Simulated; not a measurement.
Run report: Si$_{4}$H$_{10}$, geometry relaxation (part 1 of 2)

System: Si$_{4}$H$_{10}$.
Method: RKS PBE0-D4/def2-TZVP.

Figures and captions count atoms from 1; the log counts them from 0 in places.

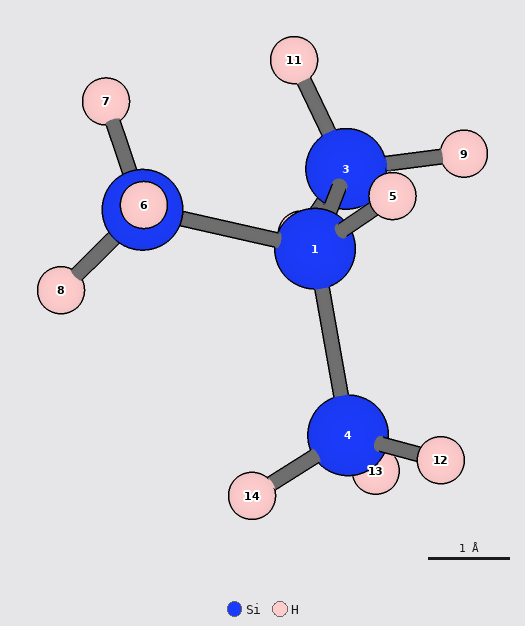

Fig. 1: The starting structure (ball-and-stick view, seen at a tilt; atoms are numbered from 1 in the order of the input). Bond lengths as drawn: H–Si 1.48 to 1.50 Å and Si–Si 2.34 to 2.35 Å.

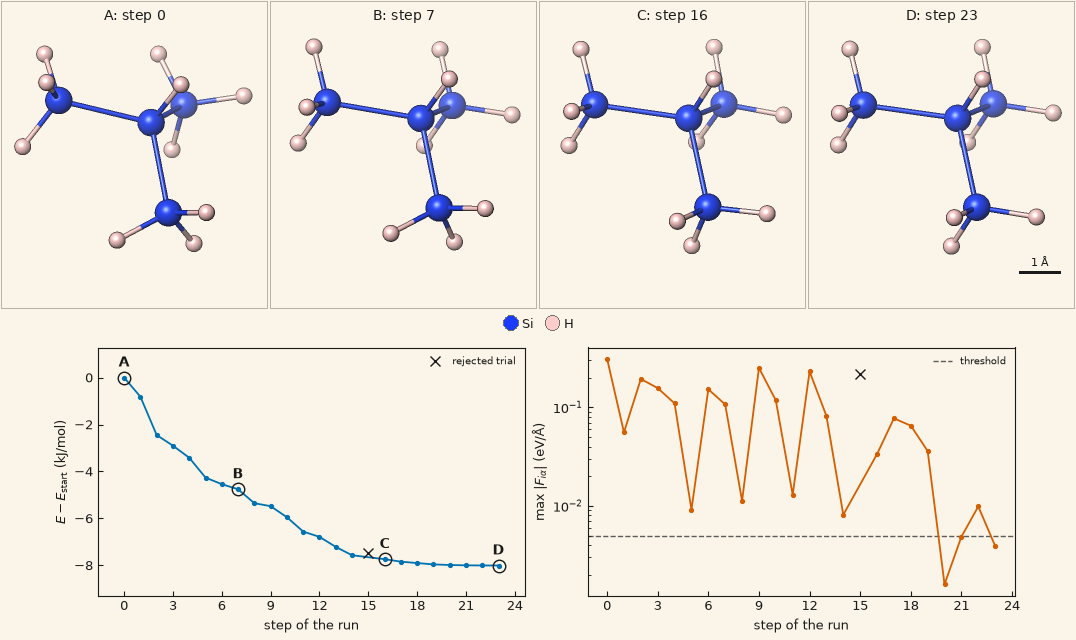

Fig. 2: Frames of the relaxation (ball-and-stick view, seen at an oblique angle) above the curves, on which the letters mark them (the first geometry is step 0 here and step 1 in the log).

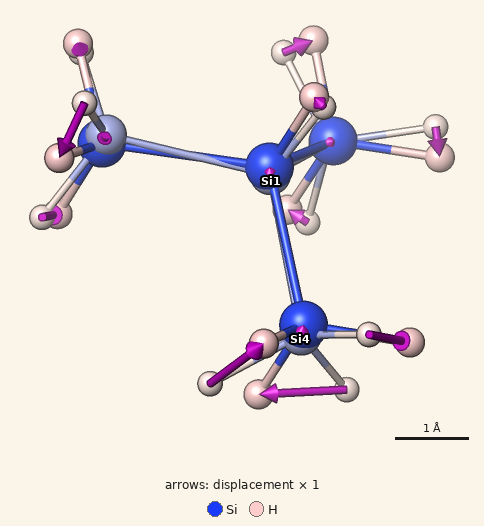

Fig. 3: Start (faint) and end (solid) with the displacements as pink arrows, at true length (ball-and-stick view, seen at an oblique angle). The two geometries are laid on each other by the best rigid fit. The atom that moves furthest after the best rigid fit is H14 (1.41 Å). By element the largest moves are H 1.41 Å, Si 0.23 Å. Distances before and after: Si1–Si4 2.348 → 2.337 Å, Si2–H7 1.497 → 1.488 Å. Among the angles that change: Si2–Si1–H5 105.9° → 109.3°, Si1–Si3–H10 112.1° → 109.2°, Si2–Si1–Si3 112.2° → 109.5°. Over 23 geometry steps the energy falls by 8.01 kJ/mol. The largest force component goes from 0.31 to 0.0039 eV/Å. The line search rejected the trial step at point 15 (counted from 0) and went back. (Atoms are counted from 1 in the order of the input.)

The input that produced these results follows, with the program's output.

## Input
```yaml
crystal:
  periodic: [false, false, false]
  atoms:
    - {symbol: Si, position_ang: [-0.910286, -0.046348, -1.019465]}
    - {symbol: Si, position_ang: [1.188605, 0.843308, -1.551932]}
    - {symbol: Si, position_ang: [-1.699821, 0.724418, 1.043432]}
    - {symbol: Si, position_ang: [-0.910921, -2.391887, -1.124929]}
    - {symbol: H, position_ang: [-1.855079, 0.494640, -2.042819]}
    - {symbol: H, position_ang: [1.332137, 0.995614, -3.024265]}
    - {symbol: H, position_ang: [1.339401, 2.206653, -0.951349]}
    - {symbol: H, position_ang: [2.300791, 0.005235, -1.038066]}
    - {symbol: H, position_ang: [-3.184653, 0.648733, 1.087036]}
    - {symbol: H, position_ang: [-1.146580, -0.054470, 2.180765]}
    - {symbol: H, position_ang: [-1.312851, 2.154290, 1.243255]}
    - {symbol: H, position_ang: [-1.876569, -2.830524, -2.169433]}
    - {symbol: H, position_ang: [-1.325672, -2.970770, 0.178400]}
    - {symbol: H, position_ang: [0.439137, -2.896677, -1.483574]}
basis:
  gaussian: {orbitals: def2-TZVP}
hamiltonian: {xc: pbe0, dispersion: d4}
relax: {f_tol: 0.005, max_steps: 200}
```

Command:
```bash
dft run in.yaml --threads 4 --pin off --events-out ev --progress --plain --max-ram 46080MiB --backend cuda --devices 0, --max-vram 37GiB
```

## Output
```
Functional definition: PBE0
  name "PBE0"
  cite "Adamo & Barone, J. Chem. Phys. 110, 6158 (1999) doi:10.1063/1.478522"
  cite "Perdew, Burke & Ernzerhof, Phys. Rev. Lett. 77, 3865 (1996) doi:10.1103/PhysRevLett.77.3865"
  parent pbe
  parameter a = 0.25
  parameter kappa = 0.804
  parameter beta = 0.06672455060314922
  exchange = (1 - a)*pbe_x(kappa = kappa, mu = beta*pi^2/3) + a*exact_x
  correlation = pbe_c(beta = beta)
1512 factors; their error is unknown
mean field evaluation 1: about -31659.7403 eV, gradient 1.4e1 eV
mean field evaluation 2: about -31660.3472 eV, gradient 5.9e0 eV
mean field evaluation 4: about -31660.4489 eV, gradient 3.5e-1 eV
mean field evaluation 8: about -31660.4471 eV, gradient 1.5e-2 eV
mean field evaluation 16: about -31660.5798 eV, gradient 6.3e-5 eV
mean field -31660.57984637 eV, -1163.5048490424 hartree, gradient 6.3e-5 eV, S^2 0.000000; 0 other end points of the search recorded, 0 dependent functions left out
the calculation of the forces begins
reference -31660.57989160 eV, -1163.5048507043 hartree; 33, 33 occupied and 175, 175 virtual orbitals, 1512 factors
relax step   1: F+E_penalty+E_count = -31660.89824503 eV  Δ(F+E_penalty+E_count) = +0.000e0 eV  max|allowed force component| = 3.122e-1 eV/Å  Δτ_max = 0.0000 Å  (25 SCF iters, accepted)
these checks for a lower state are left out or cut short: starts, cluster_reference, orbital_swaps, neighbouring_geometries, increment
1512 factors; their error is unknown
mean field -31660.58740283 eV, -1163.5051267371 hartree, gradient 8.4e-5 eV, S^2 0.000000; 0 other end points of the search recorded, 0 dependent functions left out
[... from here on the field's lines of each further geometry are left out, up to the last ...]
relax step   2: F+E_penalty+E_count = -31660.90671716 eV  Δ(F+E_penalty+E_count) = -8.472e-3 eV  max|allowed force component| = 5.592e-2 eV/Å  Δτ_max = 0.0462 Å  (24 SCF iters, accepted)
relax step   3: F+E_penalty+E_count = -31660.92363214 eV  Δ(F+E_penalty+E_count) = -1.691e-2 eV  max|allowed force component| = 1.945e-1 eV/Å  Δτ_max = 0.2000 Å  (25 SCF iters, accepted)
relax step   4: F+E_penalty+E_count = -31660.92833062 eV  Δ(F+E_penalty+E_count) = -4.698e-3 eV  max|allowed force component| = 1.573e-1 eV/Å  Δτ_max = 0.1335 Å  (25 SCF iters, accepted)
relax step   5: F+E_penalty+E_count = -31660.93367122 eV  Δ(F+E_penalty+E_count) = -5.341e-3 eV  max|allowed force component| = 1.099e-1 eV/Å  Δτ_max = 0.0449 Å  (24 SCF iters, accepted)
relax step   6: F+E_penalty+E_count = -31660.94242594 eV  Δ(F+E_penalty+E_count) = -8.755e-3 eV  max|allowed force component| = 9.169e-3 eV/Å  Δτ_max = 0.1374 Å  (25 SCF iters, accepted)
relax step   7: F+E_penalty+E_count = -31660.94533024 eV  Δ(F+E_penalty+E_count) = -2.904e-3 eV  max|allowed force component| = 1.530e-1 eV/Å  Δτ_max = 0.1953 Å  (25 SCF iters, accepted)
relax step   8: F+E_penalty+E_count = -31660.94757831 eV  Δ(F+E_penalty+E_count) = -2.248e-3 eV  max|allowed force component| = 1.072e-1 eV/Å  Δτ_max = 0.0310 Å  (24 SCF iters, accepted)
relax step   9: F+E_penalty+E_count = -31660.95374542 eV  Δ(F+E_penalty+E_count) = -6.167e-3 eV  max|allowed force component| = 1.126e-2 eV/Å  Δτ_max = 0.1153 Å  (25 SCF iters, accepted)
relax step  10: F+E_penalty+E_count = -31660.95503716 eV  Δ(F+E_penalty+E_count) = -1.292e-3 eV  max|allowed force component| = 2.524e-1 eV/Å  Δτ_max = 0.1957 Å  (25 SCF iters, accepted)
relax step  11: F+E_penalty+E_count = -31660.95992736 eV  Δ(F+E_penalty+E_count) = -4.890e-3 eV  max|allowed force component| = 1.182e-1 eV/Å  Δτ_max = 0.0212 Å  (24 SCF iters, accepted)
relax step  12: F+E_penalty+E_count = -31660.96625761 eV  Δ(F+E_penalty+E_count) = -6.330e-3 eV  max|allowed force component| = 1.297e-2 eV/Å  Δτ_max = 0.1259 Å  (25 SCF iters, accepted)
relax step  13: F+E_penalty+E_count = -31660.96859073 eV  Δ(F+E_penalty+E_count) = -2.333e-3 eV  max|allowed force component| = 2.324e-1 eV/Å  Δτ_max = 0.1951 Å  (25 SCF iters, accepted)
relax step  14: F+E_penalty+E_count = -31660.97301579 eV  Δ(F+E_penalty+E_count) = -4.425e-3 eV  max|allowed force component| = 8.200e-2 eV/Å  Δτ_max = 0.0242 Å  (24 SCF iters, accepted)
relax step  15: F+E_penalty+E_count = -31660.97671018 eV  Δ(F+E_penalty+E_count) = -3.694e-3 eV  max|allowed force component| = 8.130e-3 eV/Å  Δτ_max = 0.0845 Å  (25 SCF iters, accepted)
relax step  16: F+E_penalty+E_count = -31660.97566937 eV  Δ(F+E_penalty+E_count) = +1.041e-3 eV  max|allowed force component| = 2.196e-1 eV/Å  Δτ_max = 0.1962 Å  (25 SCF iters, rejected (line search))
relax step  17: F+E_penalty+E_count = -31660.97844609 eV  Δ(F+E_penalty+E_count) = -1.736e-3 eV  max|allowed force component| = 3.360e-2 eV/Å  Δτ_max = 0.0825 Å  (25 SCF iters, accepted)
relax step  18: F+E_penalty+E_count = -31660.97955525 eV  Δ(F+E_penalty+E_count) = -1.109e-3 eV  max|allowed force component| = 7.750e-2 eV/Å  Δτ_max = 0.0976 Å  (25 SCF iters, accepted)
relax step  19: F+E_penalty+E_count = -31660.98015611 eV  Δ(F+E_penalty+E_count) = -6.009e-4 eV  max|allowed force component| = 6.532e-2 eV/Å  Δτ_max = 0.0508 Å  (24 SCF iters, accepted)
relax step  20: F+E_penalty+E_count = -31660.98075014 eV  Δ(F+E_penalty+E_count) = -5.940e-4 eV  max|allowed force component| = 3.610e-2 eV/Å  Δτ_max = 0.0228 Å  (24 SCF iters, accepted)
relax step  21: F+E_penalty+E_count = -31660.98102586 eV  Δ(F+E_penalty+E_count) = -2.757e-4 eV  max|allowed force component| = 1.599e-3 eV/Å  Δτ_max = 0.0154 Å  (24 SCF iters, accepted)
relax step  22: F+E_penalty+E_count = -31660.98116117 eV  Δ(F+E_penalty+E_count) = -1.353e-4 eV  max|allowed force component| = 4.862e-3 eV/Å  Δτ_max = 0.0316 Å  (23 SCF iters, accepted)
relax step  23: F+E_penalty+E_count = -31660.98122594 eV  Δ(F+E_penalty+E_count) = -6.477e-5 eV  max|allowed force component| = 9.875e-3 eV/Å  Δτ_max = 0.0384 Å  (24 SCF iters, accepted)
the calculation of the forces begins
reference -31660.65854508 eV, -1163.5077411665 hartree; 33, 33 occupied and 175, 175 virtual orbitals, 1512 factors
relax step  24: F+E_penalty+E_count = -31660.98124271 eV  Δ(F+E_penalty+E_count) = -1.677e-5 eV  max|allowed force component| = 3.928e-3 eV/Å  Δτ_max = 0.0044 Å  (21 SCF iters, accepted)
1512 factors; their error is unknown
mean field evaluation 160: about -31660.4135 eV, gradient 6.1e0 eV
mean field -31660.65849954 eV, -1163.5077394931 hartree, gradient 1.1e-5 eV, S^2 0.000000; 1 other end points of the search recorded, 0 dependent functions left out
the calculation of the forces begins
reference -31660.65854508 eV, -1163.5077411665 hartree; 33, 33 occupied and 175, 175 virtual orbitals, 1512 factors
Total energy: -31660.98128825 eV, -1163.5196017591 hartree
Atom 0 at    -0.917032     0.039902    -1.115114 Å, force     0.001852     0.001539     0.001324 eV/Å
Atom 1 at     1.288070     0.786002    -1.323731 Å, force     0.003513     0.000432     0.000077 eV/Å
Atom 2 at    -1.779826     0.719084     0.948426 Å, force    -0.000967     0.000816     0.000704 eV/Å
Atom 3 at    -0.974321    -2.292132    -1.260457 Å, force     0.000189     0.000034    -0.002956 eV/Å
Atom 4 at    -1.741781     0.624039    -2.213251 Å, force    -0.002861     0.000491     0.001996 eV/Å
Atom 5 at     1.860593     0.384399    -2.636980 Å, force    -0.000940    -0.000431     0.001448 eV/Å
Atom 6 at     1.359231     2.267423    -1.203819 Å, force    -0.001252    -0.003170    -0.000624 eV/Å
Atom 7 at     2.111521     0.181829    -0.241602 Å, force    -0.000008     0.001668    -0.000888 eV/Å
Atom 8 at    -3.176531     0.236889     1.122201 Å, force    -0.000269     0.000453    -0.000430 eV/Å
Atom 9 at    -0.942596     0.151734     2.039913 Å, force    -0.000360    -0.000631    -0.002752 eV/Å
Atom 10 at    -1.767819     2.202419     1.063205 Å, force     0.000324    -0.000938    -0.000532 eV/Å
Atom 11 at    -2.367042    -2.795891    -1.117210 Å, force     0.003392     0.000345    -0.000527 eV/Å
Atom 12 at    -0.144910    -2.869679    -0.168467 Å, force    -0.001291    -0.001048    -0.000767 eV/Å
Atom 13 at    -0.429919    -2.753804    -2.566058 Å, force    -0.001322     0.000440     0.003928 eV/Å
Dipole moment:    -0.018402     0.011922    -0.024033 e Å
```

## Trajectory as extended XYZ (Å, eV, eV/Å), 24 frames, from step=1 to step=24
```
14
Properties=species:S:1:pos:R:3:forces:R:3 step=1 energy=-31660.89825
Si   -0.9103   -0.0463   -1.0195   -0.0241   0.0395  -0.0339
Si    1.1886    0.8433   -1.5519    0.0502   0.3122   0.1172
Si   -1.6998    0.7244    1.0434    0.0563   0.2303   0.0652
Si   -0.9109   -2.3919   -1.1249   -0.1141   0.0869  -0.1201
H    -1.8551    0.4946   -2.0428   -0.0012  -0.0429  -0.0030
H     1.3321    0.9956   -3.0243   -0.0080  -0.0890  -0.0221
H     1.3394    2.2067   -0.9513   -0.0438  -0.1305  -0.0439
H     2.3008    0.0052   -1.0381    0.0054  -0.0838   0.0128
H    -3.1847    0.6487    1.0870   -0.0071  -0.0656  -0.0105
H    -1.1466   -0.0545    2.1808    0.0275  -0.0663  -0.0055
H    -1.3129    2.1543    1.2433   -0.0221  -0.0961  -0.0423
H    -1.8766   -2.8305   -2.1694    0.0224  -0.0359   0.0240
H    -1.3257   -2.9708    0.1784    0.0269  -0.0297   0.0354
H     0.4391   -2.8967   -1.4836    0.0317  -0.0292   0.0267
14
Properties=species:S:1:pos:R:3:forces:R:3 step=2 energy=-31660.90672
Si   -0.9170   -0.0363   -1.0289   -0.0284   0.0303  -0.0206
Si    1.1854    0.8666   -1.5239   -0.0285  -0.0043  -0.0530
Si   -1.6758    0.7426    1.0420   -0.0535  -0.0137  -0.0360
Si   -0.9273   -2.3828   -1.1417    0.0189   0.0004   0.0125
H    -1.8690    0.4737   -2.0611    0.0151   0.0300   0.0160
H     1.3219    0.9660   -3.0031    0.0515   0.0104   0.0189
H     1.3246    2.2279   -0.9314   -0.0017  -0.0559  -0.0346
H     2.2756   -0.0004   -1.0031    0.0002   0.0087   0.0305
H    -3.1593    0.6268    1.0800    0.0069   0.0069   0.0530
H    -1.1064   -0.0586    2.1583    0.0265   0.0115  -0.0044
H    -1.2975    2.1720    1.2287   -0.0192  -0.0453   0.0020
H    -1.8845   -2.8582   -2.1769    0.0064   0.0241   0.0097
H    -1.3209   -2.9648    0.1688   -0.0112  -0.0004   0.0179
H     0.4278   -2.8924   -1.4806    0.0171  -0.0028  -0.0121
14
Properties=species:S:1:pos:R:3:forces:R:3 step=3 energy=-31660.92363
Si   -0.9562    0.0413   -1.0532   -0.0137  -0.1945  -0.0861
Si    1.1884    0.8306   -1.5352    0.0573   0.0124  -0.0171
Si   -1.6955    0.7194    1.0493   -0.0413   0.0280   0.0988
Si   -0.9278   -2.3206   -1.1544   -0.0059   0.1457   0.0029
H    -1.8994    0.5771   -2.0772   -0.0030   0.0094  -0.0037
H     1.4159    0.7895   -3.0059    0.0083  -0.0150   0.0123
H     1.3810    2.2308   -1.0669   -0.0094  -0.0187  -0.0008
H     2.2013   -0.0408   -0.8775   -0.0192   0.0334   0.0122
H    -3.1607    0.4804    1.1642    0.0192  -0.0104   0.0121
H    -1.0042   -0.0631    2.1115    0.0060   0.0251  -0.0279
H    -1.4332    2.1680    1.2736   -0.0016  -0.0222  -0.0061
H    -1.8770   -2.8502   -2.1667   -0.0274   0.0293  -0.0328
H    -1.2946   -2.8914    0.1680    0.0061  -0.0068   0.0366
H     0.4395   -2.7888   -1.5024    0.0246  -0.0158  -0.0003
14
Properties=species:S:1:pos:R:3:forces:R:3 step=4 energy=-31660.92833
Si   -0.9788    0.0732   -1.0727    0.0255  -0.1503  -0.0430
Si    1.1900    0.8126   -1.5347    0.1153  -0.0256  -0.0446
Si   -1.7006    0.7068    1.0527   -0.0470  -0.0142   0.1306
Si   -0.9314   -2.2843   -1.1650   -0.0205   0.1123  -0.0013
H    -1.9177    0.6208   -2.0935   -0.0023  -0.0055  -0.0089
H     1.4760    0.6706   -2.9973   -0.0286   0.0063   0.1573
H     1.3910    2.2373   -1.1431    0.0008  -0.0597  -0.0212
H     2.1587   -0.0420   -0.7792   -0.0884   0.1113  -0.0588
H    -3.1503    0.3815    1.2210    0.1275   0.0187  -0.0133
H    -0.9223   -0.0539    2.0773   -0.0534   0.0804  -0.0751
H    -1.5085    2.1671    1.2845   -0.0101  -0.0576  -0.0017
H    -1.8880   -2.8136   -2.1717   -0.0107  -0.0030  -0.0099
H    -1.2794   -2.8492    0.1670   -0.0027  -0.0053  -0.0014
H     0.4389   -2.7447   -1.5183   -0.0053  -0.0077  -0.0088
14
Properties=species:S:1:pos:R:3:forces:R:3 step=5 energy=-31660.93367
Si   -0.9753    0.0594   -1.0746    0.0255  -0.0495  -0.0095
Si    1.1898    0.8194   -1.5256    0.0951  -0.0322  -0.0400
Si   -1.6911    0.7077    1.0521   -0.0418  -0.0200   0.0839
Si   -0.9427   -2.2909   -1.1728   -0.0006   0.0295   0.0029
H    -1.9117    0.6041   -2.0996   -0.0020   0.0054   0.0019
H     1.4897    0.6628   -2.9812   -0.0187   0.0044   0.1099
H     1.3759    2.2492   -1.1506   -0.0197  -0.0333  -0.0153
H     2.1650   -0.0065   -0.7523   -0.0677   0.0665  -0.0378
H    -3.1344    0.3712    1.2329    0.0868   0.0120  -0.0081
H    -0.9014   -0.0314    2.0804   -0.0303   0.0462  -0.0565
H    -1.5106    2.1697    1.2730   -0.0065  -0.0316  -0.0142
H    -1.9065   -2.8081   -2.1800   -0.0063   0.0043  -0.0010
H    -1.2911   -2.8605    0.1576   -0.0036   0.0007  -0.0088
H     0.4221   -2.7639   -1.5324   -0.0101  -0.0023  -0.0075
14
Properties=species:S:1:pos:R:3:forces:R:3 step=6 energy=-31660.94243
Si   -0.9631    0.0460   -1.0772    0.0039  -0.0015   0.0051
Si    1.2000    0.8232   -1.4982   -0.0023  -0.0046  -0.0008
Si   -1.6790    0.7032    1.0477    0.0010  -0.0074  -0.0004
Si   -0.9631   -2.2993   -1.1964   -0.0063   0.0063  -0.0007
H    -1.8907    0.6078   -2.1013   -0.0010   0.0012  -0.0061
H     1.5573    0.5945   -2.9245    0.0061  -0.0058   0.0054
H     1.3254    2.2750   -1.1996   -0.0020   0.0077  -0.0042
H     2.1614    0.0765   -0.6429    0.0027   0.0049   0.0092
H    -3.1018    0.3201    1.2566    0.0055  -0.0038   0.0043
H    -0.8479    0.0179    2.0743    0.0040   0.0060  -0.0007
H    -1.5468    2.1734    1.2317   -0.0049   0.0034  -0.0033
H    -1.9973   -2.7864   -2.1472   -0.0059  -0.0007   0.0019
H    -1.2432   -2.8734    0.1477    0.0019  -0.0057  -0.0027
H     0.3663   -2.7963   -1.6438   -0.0027   0.0000  -0.0069
14
Properties=species:S:1:pos:R:3:forces:R:3 step=7 energy=-31660.94533
Si   -0.9551    0.0463   -1.0827   -0.0067  -0.0351  -0.0119
Si    1.2148    0.8219   -1.4603    0.1490   0.0355  -0.0016
Si   -1.6701    0.6938    1.0444   -0.0286   0.0568   0.0424
Si   -0.9932   -2.2974   -1.2281    0.0332  -0.1089  -0.0532
H    -1.8598    0.6211   -2.1210   -0.0032   0.0086   0.0177
H     1.6609    0.4695   -2.8439   -0.0348   0.0331   0.1351
H     1.2896    2.3072   -1.2926    0.0012  -0.1530  -0.0161
H     2.1456    0.1791   -0.4787   -0.1005   0.0801  -0.1119
H    -3.0631    0.2287    1.2969    0.0395   0.0070  -0.0028
H    -0.7727    0.0861    2.0683   -0.0281   0.0200  -0.0471
H    -1.6277    2.1776    1.1921   -0.0028  -0.0667  -0.0004
H    -2.1316   -2.7592   -2.0814    0.1099   0.0455   0.0952
H    -1.1455   -2.8896    0.1355    0.0209   0.0374  -0.1081
H     0.2855   -2.8031   -1.8215   -0.1490   0.0399   0.0628
```

The PBE0-D4/def2-TZVP relaxation behind this (14 atoms in its input) took 34 s of wall time on one NVIDIA H100 GPU, with 4 threads of AMD EPYC 7R13. The host and GPU were shared, so the time is rough. The program was a development build.
